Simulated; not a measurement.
# Effective band structure of NaTiO₂

NaTiO₂, trigonal, space group R3̄m (No. 166); a = 3.013 Å and c = 16.197 Å. Its primitive cell is twice as large as that of a simpler lattice with two atoms a cell, if the elements that take turns on its sites are counted as one. The map shows how much of each wave vector k of the small cell the states hold. For this picture levels are drawn 160 meV wide (full width at half height); dark means much weight. Calculated with the LDA functional (a plane-wave cutoff of 420 eV and 14 × 14 × 14 k-points). Zero is the Fermi level. Labels are those of the small cell's zone, taken as ideal and cubic; the true cell is far from cubic, so points that a cubic lattice makes alike can differ here.

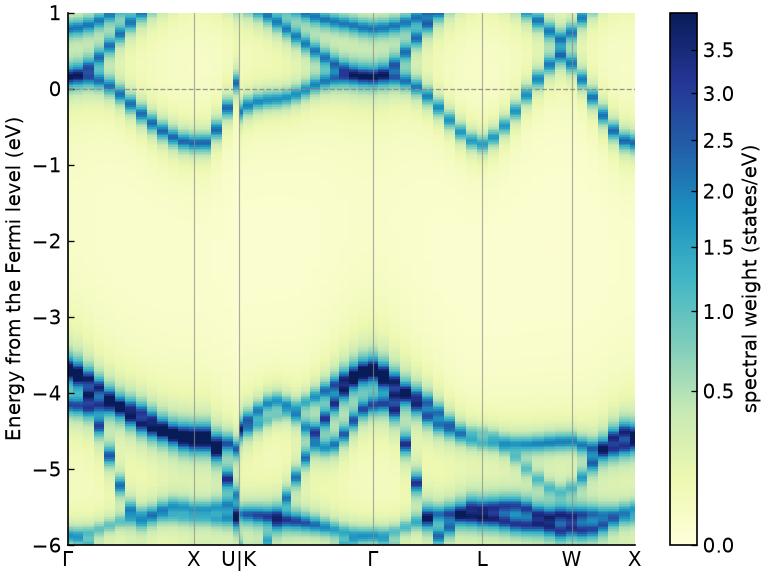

Between −5.0 eV and the Fermi level, 29 % of the weight lies in levels that hold at least 0.8 of a state (levels at one energy counted together), and 22 % in levels under half. Some bands run through, others break up into pieces. Deeper bands aren't counted, and may be mixed less or more.

The run ended without moments. A functional of this kind can miss a magnetic order and the gap that comes with it. At this cell the functional itself gives a pressure of −10 GPa. Spin–orbit coupling is left out. The run says nothing on whether this crystal structure is the stable one.

Cost of the run (SCF, states at listed k-points, bands and DOS, LDA, spin-polarised, NaTiO2, 4 atoms, k-mesh 14×14×14, cutoff 420 eV, dense mesh 18×18×18): 27 s of wall time on 4 threads of Intel Xeon Platinum 8488C (Sapphire Rapids), shared host.
